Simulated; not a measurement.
# CaO (Fm-3m): La_Ca, q = 0, part 2 of 2

One charge state (0) of a substitutional impurity in CaO (Fm-3m), run in a cell of 54 host atoms with 1 Ca taken out and 1 La put in.

Plane-wave PAW DFT, r2SCAN; relaxation and single points of a defect supercell.

So far: Starting point; Geometry, r2SCAN.

## (3) Single point

Level of this step: plane-wave PAW DFT, r2SCAN; single point of a neutral defect supercell on the structure relaxed with r2SCAN; PAW set soft_1.

The relaxed structure is kept and the sampling changed to a 2×2×2 shifted mesh. This run also reports how far each state near the gap is spread, and the spin density at the nuclei.

The sampling is now a 2×2×2 shifted mesh.

q0_M1.point/input.yaml

```yaml
crystal:
  checkpoint: "../q0_M1.relax.run"
  host: checkpoint
basis:
  ecutwfc: 500
  xc_grid: 2
hamiltonian:
  xc: r2scan
  pseudopotentials: { kind: paw, paw: { folder: soft_1 } }
kpoints:
  mp_grid: { grid: [2, 2, 2], shift: [0.5, 0.5, 0.5] }
magnetization:
  spin_polarized: true
  initial_magnetization: 1
  spin_locking: { lock_magnetization: hard }
scf:
  occupations: { method: fermi_dirac, width: 0.01 }
  max_iter: 60
output:
  forces: true
  eigenvalues: true
  charged_corrections:
    epsilon: 3.85
    static_epsilon: 16.67
    defect_position: [0.666667, 0.666667, 0.333333]
  eigenstates: { localisation: true }
  populations: true
  efg: {}
checkpoint:
  read: "../q0_M1.relax.run"
  write: "../q0_M1.point.run"
  compress: false
  write_wavefunctions: false
  write_every: 100000
```

The run is started by

```sh
> dft run input.yaml --threads 4 --pin off --max-ram 7536MiB --backend cpu --events-out ev --progress --plain --runs-dir out
```

Numbers of over 12 decimals in the logs are rounded to 6 here.

Log:

```text
[...]
crystal.checkpoint: the structure is that of <dir>, a `relax` run, at its step 6: its result, under r2scan at a charge of 0 e; 54 atoms read, 0 with a starting moment; crystal.structure_sha256 for this input is
La: projections on atomic orbitals take those of the free atom [Kr 4d10] 4f0 5s2 5p6 5d1 6s2, of charge +0.00 (hamiltonian.pseudopotentials.projection_atoms); the dataset's partial waves leave at most 1.9e-5 of an orbital's norm unspanned inside its sphere
La: output.efg is read without spin–orbit coupling, which moves field gradients at and beside such atoms by some per cent and up to a factor of two; PAW files take it under magnetization.noncollinear and magnetization.spin_orbit
[...]
Crystal: 54 atoms, lattice volume = 744.345 Å³
Basis set: ecut = 500 eV, 18883 PW (Γ), exchange–correlation on 150×150×150 points (8 copies of the dense FFT grid, shifted against one another)
Bands: 271, of which v1, the nominal top of the filled ones, is band 217 counted from 1 (216 counted from 0)
Symmetry: 1 space group operations
[...]
k-points: 4 of 8 (time reversal used)
[...]
Stability of the state it starts from, as read at its close in the collinear treatment: not read, because the mixer in use, unlike msr1, does not test its closes by its own steps (another_mixer); its run was given moments
Starting moments: Σ|m| = 1 μB on 54 of 54 sites; this step starts from the density that it was given
[...]
SCF iter  11: F=-69082.204918 eV  HF=-69082.204918 eV  |F-HF|=6.26e-10  |Δ(HF+E_count)|=   1.77e-8  Δρ=5.23e-7 (↑5.23e-7 ↓4.90e-7)  dr2=4.17e-9  dr2_τ=9.31e-11  dr2_m=1.12e-10  M=1.000 μB ∫|m|=1.099 μB  ethr=1.13e-11  ⟨swp⟩=3.8  Hψ=5494  notcnv=0
SCF 1 converged in 11 iterations: F = -69082.204918 eV  dr2 = 4.17e-9
[...]
this state was not tested for a lower state beside it, because the mixer in use, unlike msr1, does not test its closes by its own steps (another_mixer; see scf.mixing.algorithm and scf.lower_state_search)
SCF converged after 11 iterations
Magnetization: 1.0000 μB (217.0000 up, 216.0000 down)
Absolute magnetization: 1.1015 μB (∫|ρ↑−ρ↓|, with the PAW one-centre terms)
[...]
Per-site moments (μB) at R_I (Å): [(0.010868, 0.977297), (-0.000834365, 0.975995), (0.00879353, 0.986191), [... 51 left out ...]
Free energy (F): -69082.204918 eV
[...]
Internal energy: -69082.204682 eV  (E = F + TS)
E sigma→0 (E₀):  -69082.204800 eV
Entropy (-TS):   -0.000235 eV (-0.004 meV/atom)
Fermi energy:    12.007008 (↑ 12.090048, ↓ 9.767709) eV
[...]
--- Forces (eV/Å), atoms counted from 1 ---
  atom   1  Ca     0.01593359     0.01863320    -0.00149070
  atom   2  O     -0.00925198    -0.00507201     0.01433778
  [... 25 atoms left out ...]
  atom  28  O     -0.08474475    -0.07849364     0.13676039
  [... 3 atoms left out ...]
  atom  32  O     -0.07871716     0.15509311    -0.07333008
  atom  33  Ca     0.11261486    -0.08958848    -0.10099088
  atom  34  O     -0.12139375     0.08168790     0.08999816
  [... 9 atoms left out ...]
  atom  44  O      0.12193118    -0.08438232    -0.08808353
  atom  45  Ca    -0.08813263     0.11016127    -0.08810086
  atom  46  O      0.08728921    -0.14844195     0.08219804
  [... 2 atoms left out ...]
  atom  49  Ca    -0.09275278    -0.08693211     0.10529570
  atom  50  O      0.08565663     0.08006475    -0.12958674
  atom  51  La     0.01128465    -0.01352915     0.00205300
  [... 3 atoms left out ...]
  max |Σ_I F_I| component: 3.94e-2 eV/Å
--- PAW observables at the nuclei: V_zz in 10²¹ V/m², potentials from the cell's mean, atoms counted from 1 ---
  [... 54 lines on atoms farther from the defect left out ...]
  atom  28  O  V_zz =    -1.480897   η = 0.0045   by run symmetry: allowed
            electrostatic potential = -624.935250 V   contact ρ = 2155.489840 e/Å³   contact ρ_s (e/Å³): all electrons -0.013578, valence -0.017806
  [... 6 lines on atoms farther from the defect left out ...]
  atom  32  O  V_zz =    -1.456050   η = 0.0056   by run symmetry: allowed
[...]
atom  33  Ca V_zz =    +0.557242   η = 0.3991   by run symmetry: allowed
[...]
atom  34  O  V_zz =    -1.479434   η = 0.0046   by run symmetry: allowed
[...]
atom  44  O  V_zz =    -1.491050   η = 0.0044   by run symmetry: allowed
[...]
atom  45  Ca V_zz =    +0.550561   η = 0.4142   by run symmetry: allowed
[...]
atom  46  O  V_zz =    -1.473755   η = 0.0044   by run symmetry: allowed
[...]
atom  49  Ca V_zz =    +0.555472   η = 0.4176   by run symmetry: allowed
[...]
atom  50  O  V_zz =    -1.473546   η = 0.0060   by run symmetry: allowed
[...]
atom  51  La V_zz =    +1.216398   η = 0.2995   by run symmetry: allowed
[...]
--- Band table (eV; the first three rows and the last of 8) ---
[...]
[... further k-points left out ...]
--- Löwdin populations: 54 sites ---
  site symbol       q [e]    m [muB]
     0     Ca      8.3337     0.0008
     1      O      7.3660    -0.0016
  [... 25 atoms left out ...]
    27      O      7.1651    -0.0007
  [... 3 atoms left out ...]
    31      O      7.1668    -0.0007
    32     Ca      8.3220     0.0014
    33      O      7.1643    -0.0007
  [... 9 atoms left out ...]
    43      O      7.1640    -0.0007
    44     Ca      8.3219     0.0014
    45      O      7.1657    -0.0007
  [... 2 atoms left out ...]
    48     Ca      8.3220     0.0014
    49      O      7.1648    -0.0007
    50     La     10.5895     0.2463
  [... 3 atoms left out ...]
  spilling = 0.018991 (of n_electrons = 433.000000)
```

It took 3.6 min on 4 threads of Arm Neoverse V2, shared host; peak memory 5.4 GiB; 14 min of CPU time.

Under r2SCAN at a 2×2×2 shifted mesh the largest force component on this structure is 0.16 eV/Å, so it isn't at rest in these settings.

From eigenstates.tsv, first k-point; energies on the run's zero. The participation number counts the atoms that a state is spread over, of 54; bands count from 0.

```
spin  band  energy (eV)  occupation  participation  largest share on  share
down   210        7.297        1.00           15.4                O6   0.15
down   211        7.298        1.00           15.0                O6   0.15
down   212        7.312        1.00           19.2                O8   0.08
down   213        7.429        1.00           25.4               O16   0.06
down   214        7.566        1.00           26.2               O20   0.05
down   215        7.566        1.00           26.2               O16   0.05
down   216       12.155        0.00           32.6              La51   0.11
down   217       12.207        0.00           31.8              La51   0.11
down   218       12.208        0.00           31.9              La51   0.11
down   219       12.657        0.00           27.3              La51   0.14
down   220       12.762        0.00           42.1              La51   0.04
  up   211        7.297        1.00           15.2                O6   0.15
  up   212        7.312        1.00           19.2                O8   0.08
  up   213        7.427        1.00           25.4               O16   0.06
  up   214        7.567        1.00           26.3               O20   0.05
  up   215        7.567        1.00           26.2               O16   0.05
  up   216       12.041        0.99           27.6              La51   0.14
  up   217       12.145        0.00           29.5              La51   0.12
  up   218       12.146        0.00           29.6              La51   0.12
  up   219       12.581        0.00           25.6              La51   0.15
  up   220       12.722        0.00           41.8              La51   0.04
  up   221       12.722        0.00           41.8              La51   0.04
```

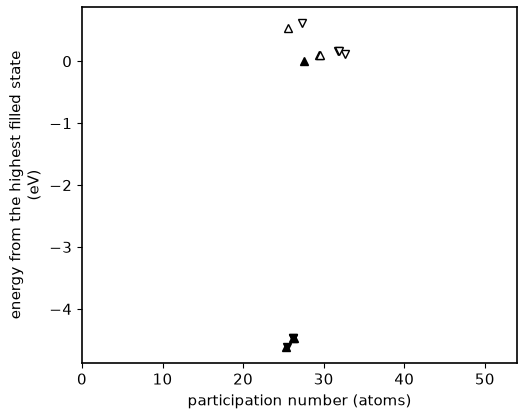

States next to the filling edge at the first k-point: energy against spread. Filled marks are occupied, open marks empty; triangles up and down are the spins.

Valence electrons by atom (Löwdin), nearest atoms first, with the excess over far atoms of the same element, which can also hold differences between inequivalent host sites (the log counts sites from 0):

```
atom  distance from the centre (Å)  electrons  excess
La51                          0.01     10.590       -
 O44                          2.44      7.164  -0.202
 O32                          2.44      7.167  -0.199
 O50                          2.44      7.165  -0.201
 O28                          2.44      7.165  -0.201
 O34                          2.44      7.164  -0.201
 O46                          2.45      7.166  -0.200
Ca49                          3.42      8.322  -0.013
```

The largest moments in the atoms' spheres: La51 0.04, Ca33 0.01, Ca15 0.01, Ca49 0.01, Ca53 0.01, Ca45 0.01 μB.

Isotropic hyperfine couplings from the contact spin densities (Fermi contact term with core polarisation, no dipolar part), the largest:

```
atom  isotope  distance from the centre (Å)  contact spin density (e/Å³)  A (MHz)
La51    139La                          0.01                       -0.839    -79.1
Ca15     43Ca                          3.43                      -0.0369      1.6
Ca33     43Ca                          3.42                      -0.0369      1.6
Ca49     43Ca                          3.42                      -0.0367      1.6
Ca53     43Ca                          3.43                      -0.0367      1.6
Ca45     43Ca                          3.42                      -0.0366      1.6
Ca39     43Ca                          3.43                      -0.0365      1.6
Ca47     43Ca                          3.44                      -0.0351      1.6
Ca37     43Ca                          3.43                      -0.0350      1.6
 Ca9     43Ca                          3.44                      -0.0348      1.6
```

From the caveats of place-levels on the r2SCAN run of this state at a 2×2×2 shifted mesh, each cut to its opening words:

- charge 0 (1 μB): its alignment with the host at atomic sites is doubtful: the cell is too small to show whether the defect's potential has decayed: take a larger one
- charge 0 (1 μB): its moments are held at its close (magnetization.spin_locking), by a field of 0.034 eV a Bohr magneton, and its energy and levels are of the state that this [...]
- charge 0 (1 μB): flagged: stability check not made

## (4) Results

```
charge                                                                 : 0
total moment                                                           : 1.00 μB, locked in the input
energy gained in the first finished relaxation of this state as set up : 0.77 eV, from the randomly displaced start
largest displacement from the ideal sites                              : 0.05 Å
neighbours of La51                                                     : O 2.44, O 2.44, O 2.44, O 2.44, O 2.44, O 2.45 Å
move of La51 off its site                                              : 0.00 Å
states at the filling edge                                             : highest filled above lowest empty
```

At charge 0 the cell relaxes by 0.77 eV from its start (a figure that depends in part on that start) in its first finished relaxation; after the last one (r2SCAN) atoms stand up to 0.05 Å from the ideal sites. place-levels (r2SCAN) holds charge 0 at 1 μB, and puts (+1/0) at 4.18 eV and (0/−1) at 4.31 eV (with band filling) above the valence top, with a gap of 4.20 eV. The energy fell by 0.768 eV from the randomly displaced start; against the sites as typed, O32 ends farthest off, by 0.05 Å, once the mean shift is taken out. Under r2SCAN at a 2×2×2 shifted mesh, the highest filled level lies above the lowest empty one, over k-points or spin channels, under a smearing of 0.01 eV. Under r2SCAN the spin or a carrier reads as spread out; as far as it is, those hyperfine couplings shrink as the cell grows and aren't those of a centre alone. Keep in mind: r2SCAN makes the gap too small and tends to spread out bound carriers; spin–orbit coupling, which can matter with heavy atoms, is left out; force components of up to 0.16 eV/Å remain in a run at the final settings.

[Logs are printed without paths, hosts, clocks, repeated set-up lines and the standing remarks that a program may print on its own settings, such as how far it seeks lower states.]

[Hosts, paths, dates, database ids (printed as entryN), source tags and the programs' standing remarks are cut or masked in the printed files.]

[A defect's name tells the site on which it was built; relaxed atoms can leave that site.]

[For some hosts the program warned that the k-mesh of the response run may be too coarse for force constants and the static dielectric constant; such warnings are not shown here.]
